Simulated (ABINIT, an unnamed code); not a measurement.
# NaMgF3 (Pm-3m): Bethe-Salpeter spectra with ABINIT, part 2 of 3

Wanted: excitons and ε₂ of NaMgF3 (Pm-3m), with cost.

ABINIT 10.8.3.22 (patched build) and the unnamed code; LDA and many-body steps on it, plane waves. Known limits of the many-body steps: not at the basis limit; coarse k mesh; bindings not settled in the k mesh.

So far. Step 4 (Self-energy, 2×2×2 mesh, 50 bands, screening to 98 eV): The gap on the mesh goes from 5.65 eV to 10.24 eV, a correction of +4.59 eV. Step 5 (Excitons): The lowest state lies at 8.177 eV, 2.515 eV under the direct gap.

## (6) Triplet (no exchange term)

Level of this step: Bethe-Salpeter equation on LDA with a scissors shift, plane waves, norm-conserving pseudopotentials (ABINIT).

run.abi

```
acell 3*1.0 Angstrom
rprim 
  3.950839000000 0.000000000000 0.000000000000
  0.000000000000 3.950839000000 0.000000000000
  0.000000000000 0.000000000000 3.950839000000
ntypat 3
znucl 11 12 9
natom 5
typat 1 2 3 3 3
xred 
  0.000000000000 0.000000000000 0.000000000000
  0.500000000000 0.500000000000 0.500000000000
  0.500000000000 0.500000000000 0.000000000000
  0.500000000000 0.000000000000 0.500000000000
  0.000000000000 0.500000000000 0.500000000000
pp_dirpath "pseudos"
pseudos "Na.upf, Mg.upf, F.upf"
ecut 38
ngkpt 2 2 2
nshiftk 1
shiftk 0 0 0
kptopt 1
chksymbreak 0
istwfk *1
occopt 1
irdwfk 1
optdriver 99
bs_calctype 1
mbpt_sciss 4.586 eV
bs_loband 12
nband 22
bs_exchange_term 0
bs_coulomb_term 11
bs_coupling 0
bs_algorithm 1
bs_freq_mesh 0 15 0.1 eV
zcut 0.15 eV
ecuteps 3.6
ecutwfn 19
inclvkb 2
irdscr 1
indata_prefix "in"
outdata_prefix "out"
tmpdata_prefix "tmp"
```

Command:

```sh
$ abinit run.abi > log
```

Numbers of over 12 decimals in the logs are rounded to 6 here.

The program printed:

```text
.Version 10.8.3.22 of ABINIT. v10.8.2 released Aug 2026.

 Symmetries : space group Pm -3 m (#221); Bravais cP (primitive cubic)
[... echo of the input left out ...]
== DATASET  1 ==================================================================
-   mpi_nproc: 1, omp_nthreads: -1 (-1 if OMP is not activated)

--- !DatasetInfo
iteration_state: {dtset: 1, }
dimensions: {natom: 5, nkpt: 4, mband: 22, nsppol: 1, nspinor: 1, nspden: 1, mpw: 1654, }
cutoff_energies: {ecut:  19.0, pawecutdg:  -1.0, }
electrons: {nelect:   4.00000000E+01, charge:   0.00000000E+00, occopt:   1.00000000E+00, tsmear:   1.00000000E-02, }

 Exciton: Calculation of dielectric properties by solving the Bethe-Salpeter equation
 in frequency domain and reciprocal space on a transitions basis set.
 Based on a program developed by L. Reining, V. Olevano, F. Sottile,
 S. Albrecht, and G. Onida. Incorporated in ABINIT by M. Giantomassi.

.Using double precision arithmetic ; gwpc =  8

[... cell and pseudopotentials left out ...]
--------------------------------------------------------------------------------

 ==== K-mesh for the wavefunctions ====
 Number of points in the irreducible wedge :     4
[... list of points left out ...]
 Together with 48 symmetry operations and time-reversal symmetry
 yields     8 points in the full Brillouin Zone.

 ==== Q-mesh for the screening function ====
 Number of points in the irreducible wedge :     4
[... list of points left out ...]
 Together with 48 symmetry operations and time-reversal symmetry
 yields     8 points in the full Brillouin Zone.

 vcoul_init : cutoff-mode = AUXILIARY_FUNCTION
 q-points for optical limit:   1
     1)      0.000010    0.000020    0.000030
 setmesh: FFT mesh size selected  =    24x   24x   24
[...]
average of density, n =  0.095845
 r_s =    1.3555
 omega_plasma =   29.8635 [eV]

. Writing resonant excitonic Hamiltonian on file out_BSR; file size=   0.00 [Gb].
 Direct diagonalization of the resonant excitonic Hamiltonian, Matrix size= 144
. Using LAPACK sequential version.
 Excitonic eigenvalues in eV up to n=   32
   8.13378   8.13444   8.13783   8.29375   8.29573   8.30312  10.25157  10.25795
  10.25957  11.17475  11.17663  11.17900  11.23321  11.23604  11.23871  11.34498
  11.35757  11.38526  11.40414  11.41689  11.42349  11.42548  11.42891  11.43745
  11.89449  11.89678  11.90096  11.92911  11.93211  11.93353  12.05288  12.05343

 First excitonic eigenvalue=    8.13 [eV]
 Last  excitonic eigenvalue=   18.74 [eV]

 GW  direct gap      10.69  0.00 [eV]
 EXC direct gap       8.13  0.00 [eV]
 EXC binding energy   2.56  0.00 [eV]

 Excitonic eigenvalues up to the GW energy gap [eV]
  1 (  8.13  0.00)
  2 (  8.13  0.00)
  3 (  8.14  0.00)
[...]
8 ( 10.26  0.00)
  9 ( 10.26  0.00)

 Macroscopic dielectric function:
 omega [eV] <KS_RPA_nlf>  <GW_RPA_nlf>  <BSE>
   0.0000   1.4291   0.0000   1.2797   0.0000   1.3750   0.0000
   0.1000   1.4291   0.0002   1.2797   0.0000   1.3750   0.0001
   0.2000   1.4293   0.0004   1.2797   0.0001   1.3752   0.0002
[...]
0.8000   1.4334   0.0017   1.2807   0.0004   1.3776   0.0010
   0.9000   1.4346   0.0019   1.2810   0.0004   1.3783   0.0011

 Writing KS-RPA macroscopic dielectric function without local fields to file: out_RPA_NLF_MDF
 Writing GW-RPA macroscopic dielectric function without local fields to file: out_GW_NLF_MDF
 Writing EXC Macroscopic dielectric function to file: out_EXC_MDF

== END DATASET(S) ==============================================================
================================================================================

 -outvars: echo values of variables after computation  --------
           etotal      0.0000000000E+00
            nband          22
             nkpt           4
          spgroup         221
 [... the other variables as echoed above ...]

 Calculation completed.
```

The lowest triplet lies at 8.134 eV; without spin-orbit coupling triplets are dark, so no spectrum is read.

## (7) Beyond Tamm-Dancoff

run.abi, as its differences from that of step 6:

```diff
@@ -31,5 +31,5 @@
 nband 22
-bs_exchange_term 0
+bs_exchange_term 1
 bs_coulomb_term 11
-bs_coupling 0
+bs_coupling 1
 bs_algorithm 1
```

Command:

```sh
$ abinit run.abi > log
```

The program printed:

```text
.Version 10.8.3.22 of ABINIT. v10.8.2 released Aug 2026.

 Symmetries : space group Pm -3 m (#221); Bravais cP (primitive cubic)
[... echo of the input left out ...]
== DATASET  1 ==================================================================
-   mpi_nproc: 1, omp_nthreads: -1 (-1 if OMP is not activated)

--- !DatasetInfo
iteration_state: {dtset: 1, }
dimensions: {natom: 5, nkpt: 4, mband: 22, nsppol: 1, nspinor: 1, nspden: 1, mpw: 1654, }
cutoff_energies: {ecut:  19.0, pawecutdg:  -1.0, }
electrons: {nelect:   4.00000000E+01, charge:   0.00000000E+00, occopt:   1.00000000E+00, tsmear:   1.00000000E-02, }

 Exciton: Calculation of dielectric properties by solving the Bethe-Salpeter equation
 in frequency domain and reciprocal space on a transitions basis set.
 Based on a program developed by L. Reining, V. Olevano, F. Sottile,
 S. Albrecht, and G. Onida. Incorporated in ABINIT by M. Giantomassi.

.Using double precision arithmetic ; gwpc =  8

[... cell and pseudopotentials left out ...]
--------------------------------------------------------------------------------

 ==== K-mesh for the wavefunctions ====
 Number of points in the irreducible wedge :     4
[... list of points left out ...]
 Together with 48 symmetry operations and time-reversal symmetry
 yields     8 points in the full Brillouin Zone.

 ==== Q-mesh for the screening function ====
 Number of points in the irreducible wedge :     4
[... list of points left out ...]
 Together with 48 symmetry operations and time-reversal symmetry
 yields     8 points in the full Brillouin Zone.

 vcoul_init : cutoff-mode = AUXILIARY_FUNCTION
 q-points for optical limit:   1
     1)      0.000010    0.000020    0.000030
 setmesh: FFT mesh size selected  =    24x   24x   24
[...]
q = (  0.000000  0.000000  1.188251) [r.l.u.]
 q = (  1.188251  0.000000  0.000000) [r.l.u.]
 q = (  0.000000  1.188251  0.000000) [r.l.u.]
 q = (  0.000000  0.000000  1.188251) [r.l.u.]
 Number of electrons calculated from density =   39.8874; Expected =   40.0000
 average of density, n =  0.095845
 r_s =    1.3555
 omega_plasma =   29.8635 [eV]

. Writing resonant excitonic Hamiltonian on file out_BSR; file size=   0.00 [Gb].
. Writing coupling excitonic Hamiltonian on file out_BSC; file size=   0.00 [Gb].
. Direct diagonalization of the full excitonic Hamiltonian, Matrix size= 288
. Using LAPACK sequential version to solve FHv = ev with H positive definite.
 First excitonic eigenvalue:    8.18 [eV].
 Last  excitonic eigenvalue:   18.82 [eV].

 GW  direct gap      10.69  0.00 [eV]
 EXC direct gap       8.18  0.00 [eV]
 EXC binding energy   2.52  0.00 [eV]

 Excitonic eigenvalues up to the GW energy gap [eV]
145 (  8.18  0.00)
146 (  8.18  0.00)
147 (  8.18  0.00)
[...]
152 ( 10.38  0.00)
153 ( 10.39  0.00)

 Macroscopic dielectric function:
 omega [eV] <KS_RPA_nlf>  <GW_RPA_nlf>  <BSE>
   0.0000   1.4291   0.0000   1.2797   0.0000   1.3680  -0.0000
   0.1000   1.4291   0.0002   1.2797   0.0000   1.3681   0.0001
   0.2000   1.4293   0.0004   1.2797   0.0001   1.3682   0.0002
[...]
0.8000   1.4334   0.0017   1.2807   0.0004   1.3706   0.0010
   0.9000   1.4346   0.0019   1.2810   0.0004   1.3712   0.0011

 Writing KS-RPA macroscopic dielectric function without local fields to file: out_RPA_NLF_MDF
 Writing GW-RPA macroscopic dielectric function without local fields to file: out_GW_NLF_MDF
 Writing EXC Macroscopic dielectric function to file: out_EXC_MDF

== END DATASET(S) ==============================================================
================================================================================

 -outvars: echo values of variables after computation  --------
           etotal      0.0000000000E+00
            nband          22
             nkpt           4
          spgroup         221
 [... the other variables as echoed above ...]

 Calculation completed.
```

Numbers from this step:

```yaml
direct_gap_of_the_transition_levels: 10.69 eV
transitions_in_the_window: 144
lowest_state: 8.18 eV
binding_of_the_lowest_state_below_the_direct_gap: 2.512 eV
coulomb_term_of_one_mesh_cell: 2.682 eV
```

The binding is 0.94 times the screened Coulomb term of one mesh cell (2.68 eV), so it is not shown settled.

The lowest state lies at 8.180 eV, 2.512 eV under the direct gap.

The ε₂ has structure finer than the step of the table below, so its rows give means over 1 eV, whole bins alone (the curve runs from 0 to 15 eV). Peaks (eV: height): BSE 8.2: 4.90, 11.5: 3.66, 13.6: 1.28; no electron-hole interaction 10.7: 3.26, 14.1: 4.15; Kohn-Sham, no shift 6.1: 3.26, 9.5: 4.05, 12.2: 1.17.

Mean over the three Cartesian directions of q; broadening 0.15 eV; transition window only. Limits: finite bands, cutoff and mesh; coarse k mesh; exciton not shown settled in the k mesh. ε₂ against photon energy; means over each step:

```
photon energy (eV)      BSE  no electron-hole interaction  Kohn-Sham, no shift
                 1  0.00121                        4.7e-4              0.00213
                 2  0.00263                       0.00102              0.00488
                 3  0.00455                       0.00164              0.00954
                 4  0.00757                       0.00243               0.0208
                 5   0.0133                       0.00352               0.0793
                 6   0.0281                       0.00518                 1.25
                 7    0.102                       0.00804                0.148
                 8     1.87                        0.0141               0.0912
                 9    0.265                        0.0332                0.834
                10    0.133                         0.277                 1.21
                11    0.960                          1.13                0.556
                12    0.752                        0.0801                0.945
                13    0.346                         0.139                0.296
                14    0.677                          1.76                0.190
```

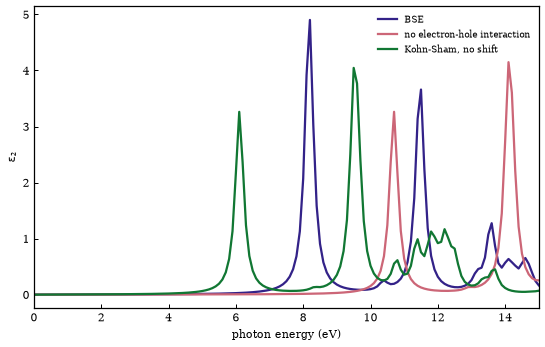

ε₂, plotted against photon energy.

## (8) RPA with local fields (no direct term)

run.abi, as its differences from that of step 7:

```diff
@@ -32,6 +32,6 @@
 bs_exchange_term 1
-bs_coulomb_term 11
-bs_coupling 1
-bs_algorithm 1
-bs_freq_mesh 0 15 0.1 eV
+bs_coulomb_term 0
+bs_coupling 0
+bs_algorithm 2
+bs_freq_mesh 0 17 0.1 eV
 zcut 0.15 eV
@@ -41,2 +41,4 @@
 irdscr 1
+bs_haydock_niter 300
+bs_haydock_tol -0.02 0
 indata_prefix "in"
```

Command:

```sh
$ abinit run.abi > log
```

The program printed:

```text
.Version 10.8.3.22 of ABINIT. v10.8.2 released Aug 2026.

 Symmetries : space group Pm -3 m (#221); Bravais cP (primitive cubic)
[... echo of the input left out ...]
== DATASET  1 ==================================================================
-   mpi_nproc: 1, omp_nthreads: -1 (-1 if OMP is not activated)

--- !DatasetInfo
iteration_state: {dtset: 1, }
dimensions: {natom: 5, nkpt: 4, mband: 22, nsppol: 1, nspinor: 1, nspden: 1, mpw: 1654, }
cutoff_energies: {ecut:  19.0, pawecutdg:  -1.0, }
[...]
0.1000   1.4291   0.0002   1.2797   0.0000   1.2772   0.0000
   0.2000   1.4293   0.0004   1.2797   0.0001   1.2772   0.0001
[...]
0.8000   1.4334   0.0017   1.2807   0.0004   1.2782   0.0004
   0.9000   1.4346   0.0019   1.2810   0.0004   1.2785   0.0004

== END DATASET(S) ==============================================================
================================================================================

 -outvars: echo values of variables after computation  --------
           etotal      0.0000000000E+00
            nband          22
             nkpt           4
          spgroup         221
 [... the other variables as echoed above ...]

 Calculation completed.
```

Numbers from this step:

* direct gap of the transition levels: 10.69 eV
* transitions in the window: 144

## (9) Dielectric constant by perturbation theory

This step: unnamed code; DFT, LDA, linear response to an electric field, plane waves, PAW.

ε∞ sets how strongly the crystal screens. Perturbation theory gives it with local fields and without a sum over empty bands.

input.yaml

```yaml
crystal:
  lattice:
    - [3.950839, 0.0, 0.0]
    - [0.0, 3.950839, 0.0]
    - [0.0, 0.0, 3.950839]
  atoms:
    - { symbol: Na, position: [0.0, 0.0, 0.0] }
    - { symbol: Mg, position: [0.5, 0.5, 0.5] }
    - { symbol: F, position: [0.5, 0.5, 0.0] }
    - { symbol: F, position: [0.5, 0.0, 0.5] }
    - { symbol: F, position: [0.0, 0.5, 0.5] }
kpoints:
  mp_grid: { grid: [6, 6, 6] }
hamiltonian:
  xc: lda
scf:
  occupations: { method: fixed }
dielectric: {}
```

Command:

```sh
$ dft run input.yaml --threads 1 --pin off --max-ram 1382MiB --backend cpu --events-out ev --progress --plain --runs-dir out
```

The program printed:

```text
Engine: dft, aarch64-unknown-linux-gnu
Pseudopotentials: kind: paw
Pseudopotential: Na, paw, valence charge 9, recommended cutoff 420 eV (normal), Na.paw
Pseudopotential: Mg, paw, valence charge 10, recommended cutoff 420 eV (normal), Mg.paw
Pseudopotential: F, paw, valence charge 7, recommended cutoff 420 eV (normal), F.paw
Functional definition: SPW92
  exchange = slater_x
  correlation = pw_c
[...]
1.93004    0.00000    0.00000
         0.00000    1.93004    0.00000
[...]
site 2:
[...]
site 3:
[...]
0.00000    0.00000   -0.88980
    site 4:
        -1.29767   -0.00000    0.00000
         0.00000   -0.88980    0.00000
         0.00000    0.00000   -0.88980
  Z* charge neutrality: 2.646e-5 e pre-enforcement
  k-mesh period / interband length: 23.7 Å / 0.92 Å = 25.83 at k = (0.0000, 0.0000, 0.0000), direct gap 6.085 eV — 14 or more, which is no proof of convergence
[key lines of the parts left out:]
SCF converged after 9 iterations
Free energy (F): -5757.178412 eV
Fermi energy:    1.111075 eV
```

The job ended after 21 s (1 thread; peak memory 0.43 GiB).

The field response gives a mean ε∞ of 1.97, which the model screening below takes as its input.

## (10) Model screening

This step: ABINIT 10.8.3.22 (patched build); Bethe-Salpeter equation on LDA with a scissors shift, plane waves, norm-conserving pseudopotentials.

run.abi, as its differences from that of step 8:

```diff
@@ -32,3 +32,3 @@
 bs_exchange_term 1
-bs_coulomb_term 0
+bs_coulomb_term 21
 bs_coupling 0
@@ -40,3 +40,4 @@
 inclvkb 2
-irdscr 1
+mdf_epsinf 1.97
+irdden 1
 bs_haydock_niter 300
```

Command:

```sh
$ abinit run.abi > log
```

The program printed:

```text
.Version 10.8.3.22 of ABINIT. v10.8.2 released Aug 2026.

 Symmetries : space group Pm -3 m (#221); Bravais cP (primitive cubic)
[... echo of the input left out ...]
== DATASET  1 ==================================================================
-   mpi_nproc: 1, omp_nthreads: -1 (-1 if OMP is not activated)

--- !DatasetInfo
iteration_state: {dtset: 1, }
dimensions: {natom: 5, nkpt: 4, mband: 22, nsppol: 1, nspinor: 1, nspden: 1, mpw: 1654, }
cutoff_energies: {ecut:  19.0, pawecutdg:  -1.0, }
[...]
0.1000   1.4291   0.0002   1.2797   0.0000   1.3663   0.0001
   0.2000   1.4293   0.0004   1.2797   0.0001   1.3664   0.0002
[...]
0.8000   1.4334   0.0017   1.2807   0.0004   1.3687   0.0009
   0.9000   1.4346   0.0019   1.2810   0.0004   1.3693   0.0010

== END DATASET(S) ==============================================================
================================================================================

 -outvars: echo values of variables after computation  --------
           etotal      0.0000000000E+00
            nband          22
             nkpt           4
          spgroup         221
 [... the other variables as echoed above ...]

 Calculation completed.
```

This step gave:

| Quantity | Value |
| --- | --- |
| direct gap of the transition levels | 10.69 eV |
| transitions in the window | 144 |
| Coulomb term of one mesh cell | 2.631 eV |

## (11) Empty states on the mesh, 4×4×4 mesh, 37 bands

This step: DFT, LDA, plane waves, norm-conserving pseudopotentials.

run.abi, as its differences from that of step 10:

```diff
@@ -18,28 +18,15 @@
 ecut 38
-ngkpt 2 2 2
+ngkpt 4 4 4
 nshiftk 1
-shiftk 0 0 0
-kptopt 1
+shiftk 0.11 0.21 0.31
+kptopt 3
 chksymbreak 0
+iscf -2
+irdden 1
 istwfk *1
-occopt 1
-irdwfk 1
-optdriver 99
-bs_calctype 1
-mbpt_sciss 4.586 eV
-bs_loband 12
-nband 22
-bs_exchange_term 1
-bs_coulomb_term 21
-bs_coupling 0
-bs_algorithm 2
-bs_freq_mesh 0 17 0.1 eV
-zcut 0.15 eV
-ecuteps 3.6
-ecutwfn 19
-inclvkb 2
-mdf_epsinf 1.97
-irdden 1
-bs_haydock_niter 300
-bs_haydock_tol -0.02 0
+nband 37
+nbdbuf 4
+tolwfr 1e-09
+nstep 60
+prtvol 0
 indata_prefix "in"
```

Command:

```sh
$ abinit run.abi > log
```

The program printed:

```text
.Version 10.8.3.22 of ABINIT. v10.8.2 released Aug 2026.

 Symmetries : space group Pm -3 m (#221); Bravais cP (primitive cubic)
[... echo of the input left out ...]
== DATASET  1 ==================================================================
-   mpi_nproc: 1, omp_nthreads: -1 (-1 if OMP is not activated)

--- !DatasetInfo
iteration_state: {dtset: 1, }
dimensions: {natom: 5, nkpt: 64, mband: 37, nsppol: 1, nspinor: 1, nspden: 1, mpw: 4678, }
cutoff_energies: {ecut:  38.0, pawecutdg:  -1.0, }
[...]
-0.06439   -0.06189   -0.05845   -0.05830    0.17253    0.42942    0.43597    0.44244
   0.50820    0.51363    0.52292    0.54537    0.54551    0.54662    0.76002    0.76454
   0.76704    0.82342    0.85224    0.85441    0.89298
 prteigrs : prtvol=0 or 1, do not print more k-points.

== END DATASET(S) ==============================================================
================================================================================

 -outvars: echo values of variables after computation  --------
            nband          37
             nkpt          64
          spgroup         221
 [... the other variables as echoed above ...]

 Calculation completed.
```

Numbers from this step:

| Quantity | Value |
| --- | --- |
| gap | 5.830 eV |
| k of the valence top | -0.4725, -0.4475, -0.4225 |
| k of the conduction bottom | 0.0275, 0.0525, 0.0775 |
| least direct gap | 6.281 eV |
| k points computed | 64 |
| lowest point of the top converged band, above the valence top | 21.48 eV |

On this mesh the gap is 5.830 eV.

## (12) Denser, shifted k mesh (4×4×4)

This step: Bethe-Salpeter equation on LDA with a scissors shift, plane waves, norm-conserving pseudopotentials.

run.abi, as its differences from that of step 11:

```diff
@@ -23,10 +23,23 @@
 chksymbreak 0
-iscf -2
+istwfk *1
+occopt 1
+irdwfk 1
+optdriver 99
+bs_calctype 1
+mbpt_sciss 4.586 eV
+bs_loband 12
+nband 22
+bs_exchange_term 1
+bs_coulomb_term 21
+bs_coupling 0
+bs_algorithm 2
+bs_freq_mesh 0 17 0.1 eV
+zcut 0.15 eV
+ecuteps 3
+ecutwfn 19
+inclvkb 2
+mdf_epsinf 1.97
 irdden 1
-istwfk *1
-nband 37
-nbdbuf 4
-tolwfr 1e-09
-nstep 60
-prtvol 0
+bs_haydock_niter 300
+bs_haydock_tol -0.02 0
 indata_prefix "in"
```

Command:

```sh
$ abinit run.abi > log
```

The program printed:

```text
.Version 10.8.3.22 of ABINIT. v10.8.2 released Aug 2026.

 Symmetries : space group Pm -3 m (#221); Bravais cP (primitive cubic)
[... echo of the input left out ...]
== DATASET  1 ==================================================================
-   mpi_nproc: 1, omp_nthreads: -1 (-1 if OMP is not activated)

--- !DatasetInfo
iteration_state: {dtset: 1, }
dimensions: {natom: 5, nkpt: 64, mband: 22, nsppol: 1, nspinor: 1, nspden: 1, mpw: 1666, }
cutoff_energies: {ecut:  19.0, pawecutdg:  -1.0, }
[...]
0.1000   1.3616   0.0001   1.2416   0.0000   1.3147   0.0001
   0.2000   1.3617   0.0003   1.2416   0.0001   1.3148   0.0002
[...]
0.8000   1.3645   0.0011   1.2424   0.0003   1.3166   0.0007
   0.9000   1.3652   0.0013   1.2426   0.0003   1.3171   0.0008

== END DATASET(S) ==============================================================
================================================================================

 -outvars: echo values of variables after computation  --------
           etotal      0.0000000000E+00
            nband          22
             nkpt          64
          spgroup         221
 [... the other variables as echoed above ...]

 Calculation completed.
```

Numbers from this step:

- direct gap of the transition levels: 10.87 eV
- transitions in the window: 1152
- Coulomb term of one mesh cell: 1.315 eV

[end of part 2 of 3]

[Paths, hosts, dates, memory and timing lines, banners, echoed tables and standing remarks are left out of the program output.]

[Logs are printed without paths, hosts, clocks, repeated set-up lines and the standing remarks that a program may print on its own settings, such as how far it seeks lower states.]

[Runs of the session that timed out or met a known fault of the program may be left out.]

[Hosts, paths, dates, database ids (printed as entryN), source tags and the programs' standing remarks are cut or masked in the printed files.]

[G0W0 gaps are taken among the corrected bands and points alone; a level outside them can change the order at an edge.]

[Where the unnamed code stands beside ABINIT at settings called matched, ABINIT's density can come from a denser mesh and the files from another edition; pairs whose starting gaps differed by over 0.03 eV were left out, so agreement reads better than it is.]
